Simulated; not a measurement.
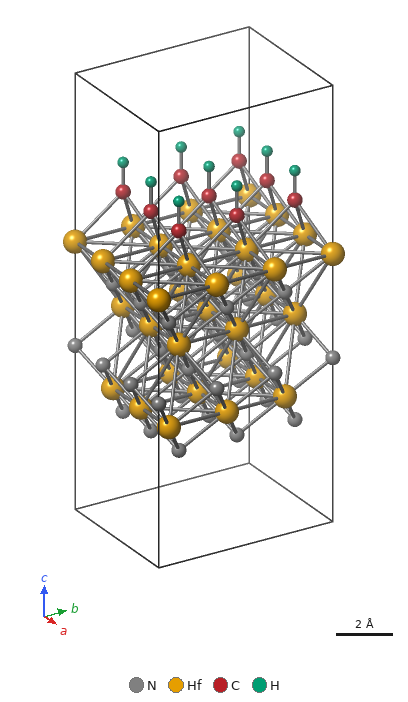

*The starting structure (ball-and-stick view of the 3 × 3 repeat of the cell, with the vacuum cut short, seen slightly off an axis). An atom can appear more than once, as a periodic image.*

**Geometry relaxation, with input and output: Hf3HCN3 (part 1 of 3)**

Hf3HCN3 (slab, 8 atoms in the cell), computed with DFT PBEsol, scalar-relativistic, plane waves, PAW, no spin polarisation.

The structure derives from an entry of the Crystallography Open Database. The input holds or restrains some coordinates. Forces given for the steps count only the free coordinates. It belongs to a series of runs on one base structure; here: CH put at a hollow Hf-Hf-Hf site.

Output:
```
Engine: dft, x86_64-unknown-linux-gnu
Pseudopotentials: kind: paw
Pseudopotential: N, paw, valence charge 5, recommended cutoff 420 eV (normal), N.paw
Pseudopotential: Hf, paw, valence charge 26, recommended cutoff 420 eV (normal), Hf.paw
Pseudopotential: C, paw, valence charge 4, recommended cutoff 420 eV (normal), C.paw
Pseudopotential: H, paw, valence charge 1, recommended cutoff 420 eV (normal), H.paw
Functional definition: PBEsol
  exchange = pbesol_x
  correlation = pbesol_c
Crystal: 8 atoms, lattice volume = 233.381 Å³
Basis set: ecut = 420 eV, 4613 PW (Γ), exchange–correlation on 48×48×360 points (8 copies of the dense FFT grid, shifted against one another)
Bands: 59, of which v1, the nominal top of the filled ones, is band 49 counted from 1 (48 counted from 0)
Symmetry: 6 space group operations
Space group: P3m1 (ITA 156), of the structure as read, at distance tolerance 6.2e-5 Å
k-points: 12 of 81 (time reversal used)
Non-local potential: N, projectors of the file, l = 0: 2, l = 1: 2, l = 2: 1
Non-local potential: Hf, projectors of the file, l = 0: 3, l = 1: 2, l = 2: 2, l = 3: 3
Non-local potential: C, projectors of the file, l = 0: 2, l = 1: 2, l = 2: 1
Non-local potential: H, projectors of the file, l = 0: 2, l = 1: 1
PAW form: soft (Blöchl's): semilocal exchange-correlation on the pseudo side does not see the compensation charge
PAW frozen core: N, regenerated for the run's functional, and the local potential with it (the file was generated under x = pbe(κ = 0.804, μ = 0.2195149727645171), c = pbe(β = 0.06672455060314922))
PAW frozen core: Hf, regenerated for the run's functional, and the local potential with it (the file was generated under x = pbe(κ = 0.804, μ = 0.2195149727645171), c = pbe(β = 0.06672455060314922))
PAW frozen core: C, regenerated for the run's functional, and the local potential with it (the file was generated under x = pbe(κ = 0.804, μ = 0.2195149727645171), c = pbe(β = 0.06672455060314922))
PAW one-centre angular grid: N, 110 points (default); XC on 64 Gauss nodes
PAW one-centre angular grid: Hf, 590 points (default); XC on 64 Gauss nodes
PAW one-centre angular grid: C, 110 points (default); XC on 64 Gauss nodes
PAW one-centre angular grid: H, 110 points (default); XC on 64 Gauss nodes
Initial density: superposition of atomic densities (neutral atoms: chi_scale 0, normalization atom), corrected by the library's trained network
Initial wavefunctions: pseudopotential atomic-orbital guess
Functional: x = pbesol(κ = 0.804, μ = 0.12345679012345678), c = pbesol(β = 0.046)
SCF iter   1: F=—  HF=-48197.275473 eV  |F-HF|=—  |Δ(HF+E_count)|=         —  Δρ=1.55e-2  dr2=8.07e0  ethr=1.77e-3  p=0.169 e·Å  D=1.31e-1 V/Å  ΔV_dip=-3.49 eV  dr2_dipole=3.63e0  V_vac-E_F(+/−)=4.23/7.72 eV  ⟨swp⟩=7.1  Hψ=2954  notcnv=0  defer=8
efield: sawtooth ramp at fractional position 0.9744 (placed from the atoms, in the widest stretch of the axis that holds none; the zero of the levels goes with the place), width 0.0400; the density the first Hamiltonian is built on has a dipole p = 0.169 e·Å; the dipole correction subtracts the counter field D = 1.31e-1 V/Å, which shifts the + side's vacuum level by -3.49 eV against the − side's; the planar-averaged density in the ramp window peaks in size at 2.5e-5 e/Å³
preconditioner: auto → LDOS  [metal: Δε(μ)=0.047 eV  Ē_g=16.923 eV  σ=0.100 eV  W_gap=0.26  n_scr=48 (ndim 8)  ℏωp=23.3 eV  f_vac=0.595  D(μ)=3.31/eV (n_scr^D=12)  β→1.0]
SCF iter   2: F=—  HF=-48197.200802 eV  |F-HF|=—  |Δ(HF+E_count)|=   7.47e-2  Δρ=3.03e-2  dr2=3.23e1  ethr=1.77e-3  p=0.221 e·Å  D=1.72e-1 V/Å  ΔV_dip=-4.57 eV  dr2_dipole=1.37e1  V_vac-E_F(+/−)=3.86/8.43 eV  ⟨swp⟩=2.7  Hψ=990  notcnv=0  defer=53  recentre
SCF iter   3: F=—  HF=-48197.110797 eV  |F-HF|=—  |Δ(HF+E_count)|=   9.00e-2  Δρ=1.05e-2  dr2=4.23e0  ethr=1.77e-3  p=0.181 e·Å  D=1.41e-1 V/Å  ΔV_dip=-3.74 eV  dr2_dipole=1.92e0  V_vac-E_F(+/−)=4.16/7.90 eV  ⟨swp⟩=2.2  Hψ=889  notcnv=0  defer=37
SCF iter   4: F=—  HF=-48197.023414 eV  |F-HF|=—  |Δ(HF+E_count)|=   8.74e-2  Δρ=5.87e-3  dr2=1.21e0  ethr=1.77e-3  p=0.197 e·Å  D=1.53e-1 V/Å  ΔV_dip=-4.06 eV  dr2_dipole=5.26e-1  V_vac-E_F(+/−)=4.06/8.12 eV  ⟨swp⟩=1.5  Hψ=746  notcnv=0  defer=37
SCF iter   5: F=—  HF=-48197.001736 eV  |F-HF|=—  |Δ(HF+E_count)|=   2.17e-2  Δρ=3.13e-3  dr2=3.46e-1  ethr=1.24e-3  p=0.203 e·Å  D=1.58e-1 V/Å  ΔV_dip=-4.19 eV  dr2_dipole=1.45e-1  V_vac-E_F(+/−)=4.03/8.22 eV  ⟨swp⟩=1.4  Hψ=749  notcnv=0  defer=44
SCF iter   6: F=—  HF=-48196.996210 eV  |F-HF|=—  |Δ(HF+E_count)|=   5.53e-3  Δρ=1.33e-3  dr2=5.72e-2  ethr=3.53e-4  p=0.209 e·Å  D=1.62e-1 V/Å  ΔV_dip=-4.30 eV  dr2_dipole=2.46e-2  V_vac-E_F(+/−)=3.98/8.28 eV  ⟨swp⟩=1.1  Hψ=660  notcnv=0  defer=46
SCF iter   7: F=—  HF=-48196.995760 eV  |F-HF|=—  |Δ(HF+E_count)|=   4.49e-4  Δρ=2.75e-4  dr2=3.52e-4  ethr=5.84e-5  p=0.207 e·Å  D=1.61e-1 V/Å  ΔV_dip=-4.28 eV  dr2_dipole=1.13e-5  V_vac-E_F(+/−)=3.99/8.26 eV  ⟨swp⟩=1.2  Hψ=746  notcnv=0  defer=46
SCF iter   8: F=—  HF=-48196.995713 eV  |F-HF|=—  |Δ(HF+E_count)|=   4.74e-5  Δρ=5.17e-4  dr2=1.04e-2  ethr=3.59e-7  p=0.207 e·Å  D=1.60e-1 V/Å  ΔV_dip=-4.27 eV  dr2_dipole=4.39e-3  V_vac-E_F(+/−)=3.99/8.26 eV  ⟨swp⟩=2.8  Hψ=1214  notcnv=0  defer=46
SCF iter   9: F=—  HF=-48196.995651 eV  |F-HF|=—  |Δ(HF+E_count)|=   6.16e-5  Δρ=3.97e-4  dr2=5.75e-3  ethr=3.59e-7  p=0.207 e·Å  D=1.60e-1 V/Å  ΔV_dip=-4.27 eV  dr2_dipole=2.42e-3  V_vac-E_F(+/−)=3.99/8.26 eV  ⟨swp⟩=2.2  Hψ=885  notcnv=0  defer=46
SCF iter  10: F=—  HF=-48196.995576 eV  |F-HF|=—  |Δ(HF+E_count)|=   7.56e-5  Δρ=3.38e-5  dr2=2.28e-5  ethr=3.59e-7  p=0.207 e·Å  D=1.61e-1 V/Å  ΔV_dip=-4.28 eV  dr2_dipole=8.45e-6  V_vac-E_F(+/−)=3.98/8.26 eV  ⟨swp⟩=1.8  Hψ=689  notcnv=0  defer=46
SCF iter  11: F=-48196.995577 eV  HF=-48196.995577 eV  |F-HF|=9.88e-8  |Δ(HF+E_count)|=   9.30e-7  Δρ=8.79e-6  dr2=3.28e-7  ethr=2.30e-8  p=0.207 e·Å  D=1.61e-1 V/Å  ΔV_dip=-4.28 eV  dr2_dipole=1.03e-8  V_vac-E_F(+/−)=3.98/8.26 eV  ⟨swp⟩=23.9  Hψ=8659  notcnv=0
SCF 1 converged in 11 iterations: F = -48196.995577 eV  dr2 = 3.28e-7
  Residual-converged pass: ⟨swp⟩=1.0  Hψ=756  notcnv=0  max |occ|·‖R‖ = 7.1e-9 eV (tolerance 1.0e-8 eV)  dr2=3.28e-7  dr2_onsite=3.18e-8  max |Δocc| = 2.3e-11
  greatest PAW one-centre occupation: 0.998 electrons in one spin orbital (limit 2), on the Hf atom at site 1 (counted from 0), in its partial waves of l = 0
relax step   1: F+E_penalty+E_count = -48196.99557692 eV  Δ(F+E_penalty+E_count) = +0.000e0 eV  max|allowed force component| = 2.798e0 eV/Å  Δτ_max = 0.0000 Å  (11 SCF iters, dr2 threshold 2.25e-5 eV, accepted)
Initial density: handed on by an earlier stage of this run
Initial wavefunctions: those handed on with the density
SCF iter   1: F=—  HF=-48198.847499 eV  |F-HF|=—  |Δ(HF+E_count)|=         —  Δρ=3.73e-2  dr2=3.40e1  ethr=3.10e-3  p=0.207 e·Å  D=1.61e-1 V/Å  ΔV_dip=-4.28 eV  dr2_dipole=1.31e1  V_vac-E_F(+/−)=4.14/8.42 eV  ⟨swp⟩=4.8  Hψ=2067  notcnv=0  defer=34
efield: sawtooth ramp at fractional position 0.9744 (handed on by an earlier solve), width 0.0400; the density the first Hamiltonian is built on has a dipole p = 0.207 e·Å; the dipole correction subtracts the counter field D = 1.61e-1 V/Å, which shifts the + side's vacuum level by -4.28 eV against the − side's; the planar-averaged density in the ramp window peaks in size at 4.7e-7 e/Å³
preconditioner: auto → LDOS  [metal: Δε(μ)=0.025 eV  Ē_g=16.921 eV  σ=0.100 eV  W_gap=0.14  n_scr=48 (ndim 8)  ℏωp=23.3 eV  f_vac=0.600  D(μ)=7.42/eV (n_scr^D=62)  β→1.0]
SCF iter   2: F=—  HF=-48201.029474 eV  |F-HF|=—  |Δ(HF+E_count)|=    2.18e0  Δρ=5.78e-2  dr2=9.22e1  ethr=3.10e-3  p=0.134 e·Å  D=1.04e-1 V/Å  ΔV_dip=-2.75 eV  dr2_dipole=2.92e1  V_vac-E_F(+/−)=4.36/7.11 eV  ⟨swp⟩=3.2  Hψ=1217  notcnv=0  defer=57  recentre
SCF iter   3: F=—  HF=-48197.908444 eV  |F-HF|=—  |Δ(HF+E_count)|=    3.12e0  Δρ=1.37e-2  dr2=3.07e0  ethr=3.10e-3  p=0.179 e·Å  D=1.39e-1 V/Å  ΔV_dip=-3.69 eV  dr2_dipole=4.12e-2  V_vac-E_F(+/−)=4.50/8.19 eV  ⟨swp⟩=3.0  Hψ=1128  notcnv=0  defer=52
SCF iter   4: F=—  HF=-48197.752598 eV  |F-HF|=—  |Δ(HF+E_count)|=   1.56e-1  Δρ=6.23e-3  dr2=7.55e-1  ethr=3.10e-3  p=0.180 e·Å  D=1.40e-1 V/Å  ΔV_dip=-3.71 eV  dr2_dipole=2.12e-1  V_vac-E_F(+/−)=4.43/8.15 eV  ⟨swp⟩=2.0  Hψ=860  notcnv=0  defer=55
SCF iter   5: F=—  HF=-48197.735035 eV  |F-HF|=—  |Δ(HF+E_count)|=   1.76e-2  Δρ=4.83e-3  dr2=8.53e-1  ethr=7.70e-4  p=0.183 e·Å  D=1.42e-1 V/Å  ΔV_dip=-3.78 eV  dr2_dipole=3.30e-1  V_vac-E_F(+/−)=4.54/8.32 eV  ⟨swp⟩=1.8  Hψ=763  notcnv=0  defer=56
SCF iter   6: F=—  HF=-48197.723620 eV  |F-HF|=—  |Δ(HF+E_count)|=   1.14e-2  Δρ=1.27e-3  dr2=2.39e-2  ethr=7.70e-4  p=0.176 e·Å  D=1.37e-1 V/Å  ΔV_dip=-3.64 eV  dr2_dipole=5.17e-3  V_vac-E_F(+/−)=4.62/8.25 eV  ⟨swp⟩=1.1  Hψ=751  notcnv=0  defer=56
SCF iter   7: F=—  HF=-48197.722639 eV  |F-HF|=—  |Δ(HF+E_count)|=   9.80e-4  Δρ=7.33e-4  dr2=1.36e-2  ethr=2.44e-5  p=0.177 e·Å  D=1.37e-1 V/Å  ΔV_dip=-3.64 eV  dr2_dipole=4.41e-3  V_vac-E_F(+/−)=4.62/8.26 eV  ⟨swp⟩=1.8  Hψ=902  notcnv=0  defer=56
SCF iter   8: F=—  HF=-48197.722572 eV  |F-HF|=—  |Δ(HF+E_count)|=   6.70e-5  Δρ=5.05e-4  dr2=7.92e-3  ethr=1.39e-5  p=0.176 e·Å  D=1.37e-1 V/Å  ΔV_dip=-3.64 eV  dr2_dipole=2.61e-3  V_vac-E_F(+/−)=4.61/8.25 eV  ⟨swp⟩=1.5  Hψ=760  notcnv=0  defer=56
SCF iter   9: F=—  HF=-48197.722488 eV  |F-HF|=—  |Δ(HF+E_count)|=   8.42e-5  Δρ=1.73e-4  dr2=7.66e-4  ethr=8.08e-6  p=0.176 e·Å  D=1.37e-1 V/Å  ΔV_dip=-3.63 eV  dr2_dipole=1.91e-4  V_vac-E_F(+/−)=4.61/8.24 eV  ⟨swp⟩=1.2  Hψ=668  notcnv=0  defer=56
SCF iter  10: F=-48197.722350 eV  HF=-48197.722478 eV  |F-HF|=1.29e-4  |Δ(HF+E_count)|=   9.87e-6  Δρ=5.64e-5  dr2=9.75e-5  ethr=1.02e-7  p=0.176 e·Å  D=1.37e-1 V/Å  ΔV_dip=-3.63 eV  dr2_dipole=3.41e-5  V_vac-E_F(+/−)=4.61/8.24 eV  ⟨swp⟩=25.0  Hψ=10231  notcnv=0
SCF iter  11: F=-48197.722476 eV  HF=-48197.722476 eV  |F-HF|=6.16e-7  |Δ(HF+E_count)|=   1.89e-6  Δρ=1.56e-5  dr2=1.02e-6  ethr=9.95e-8  p=0.176 e·Å  D=1.37e-1 V/Å  ΔV_dip=-3.63 eV  dr2_dipole=8.64e-8  V_vac-E_F(+/−)=4.61/8.24 eV  ⟨swp⟩=15.9  Hψ=8402  notcnv=0
SCF 2 converged in 11 iterations: F = -48197.722476 eV  dr2 = 1.02e-6
[... from here on the iterations of each SCF are left out, up to the last one ...]
  Residual-converged pass: ⟨swp⟩=1.0  Hψ=756  notcnv=0  max |occ|·‖R‖ = 7.1e-9 eV (tolerance 1.0e-8 eV)  dr2=1.02e-6  dr2_onsite=4.39e-7  max |Δocc| = 4.0e-11
relax step   2: F+E_penalty+E_count = -48197.72247573 eV  Δ(F+E_penalty+E_count) = -7.269e-1 eV  max|allowed force component| = 7.080e-1 eV/Å  Δτ_max = 0.1947 Å  (11 SCF iters, dr2 threshold 1.00e-4 eV, accepted)
efield: sawtooth ramp at fractional position 0.9744 (handed on by an earlier solve), width 0.0400; the density the first Hamiltonian is built on has a dipole p = 0.176 e·Å; the dipole correction subtracts the counter field D = 1.37e-1 V/Å, which shifts the + side's vacuum level by -3.63 eV against the − side's; the planar-averaged density in the ramp window peaks in size at 5.1e-7 e/Å³
preconditioner: auto → LDOS  [metal: Δε(μ)=0.047 eV  Ē_g=16.959 eV  σ=0.100 eV  W_gap=0.26  n_scr=48 (ndim 8)  ℏωp=23.3 eV  f_vac=0.607  D(μ)=6.47/eV (n_scr^D=18)  β→1.0]
SCF 3 converged in 9 iterations: F = -48197.873640 eV  dr2 = 8.42e-6
relax step   3: F+E_penalty+E_count = -48197.87364049 eV  Δ(F+E_penalty+E_count) = -1.512e-1 eV  max|allowed force component| = 9.763e-1 eV/Å  Δτ_max = 0.1980 Å  (9 SCF iters, dr2 threshold 3.13e-5 eV, accepted)
efield: sawtooth ramp at fractional position 0.9744 (handed on by an earlier solve), width 0.0400; the density the first Hamiltonian is built on has a dipole p = 0.168 e·Å; the dipole correction subtracts the counter field D = 1.30e-1 V/Å, which shifts the + side's vacuum level by -3.46 eV against the − side's; the planar-averaged density in the ramp window peaks in size at 1.1e-6 e/Å³
preconditioner: auto → LDOS  [metal: Δε(μ)=0.059 eV  Ē_g=17.012 eV  σ=0.100 eV  W_gap=0.32  n_scr=48 (ndim 8)  ℏωp=23.3 eV  f_vac=0.612  D(μ)=4.34/eV (n_scr^D=14)  β→1.0]
SCF 4 converged in 8 iterations: F = -48197.978430 eV  dr2 = 1.11e-5
  Residual-converged pass: ⟨swp⟩=1.0  Hψ=756  notcnv=0  max |occ|·‖R‖ = 7.0e-9 eV (tolerance 1.0e-8 eV)  dr2=1.11e-5  dr2_onsite=2.15e-6  max |Δocc| = 1.7e-12
relax step   4: F+E_penalty+E_count = -48197.97842987 eV  Δ(F+E_penalty+E_count) = -1.048e-1 eV  max|allowed force component| = 1.124e0 eV/Å  Δτ_max = 0.1724 Å  (8 SCF iters, dr2 threshold 6.10e-5 eV, accepted)
efield: sawtooth ramp at fractional position 0.9744 (handed on by an earlier solve), width 0.0400; the density the first Hamiltonian is built on has a dipole p = 0.171 e·Å; the dipole correction subtracts the counter field D = 1.33e-1 V/Å, which shifts the + side's vacuum level by -3.53 eV against the − side's; the planar-averaged density in the ramp window peaks in size at 2.0e-6 e/Å³
preconditioner: auto → LDOS  [insulator: Δε(μ)=0.116 eV  Ē_g=16.963 eV  σ=0.100 eV  W_gap=0.53  n_scr=48 (ndim 8)  ℏωp=23.3 eV  f_vac=0.611  D(μ)=2.12/eV (n_scr^D=10)  ε∞_Penn≈2.9  β→1.0]
SCF 5 converged in 6 iterations: F = -48198.038087 eV  dr2 = 2.07e-6
```

Cost: the PBEsol relaxation behind this (8 atoms in its input) needed 3.9 min of wall time on one thread of Intel Xeon at 2.7 GHz, with a peak memory of 0.54 GiB. Command: `dft run input.yaml --threads 1 --pin off --max-ram 2560MiB --backend cpu --events-out ev --progress --plain --runs-dir out`. The host was shared, so the time is rough. The program was a development build.
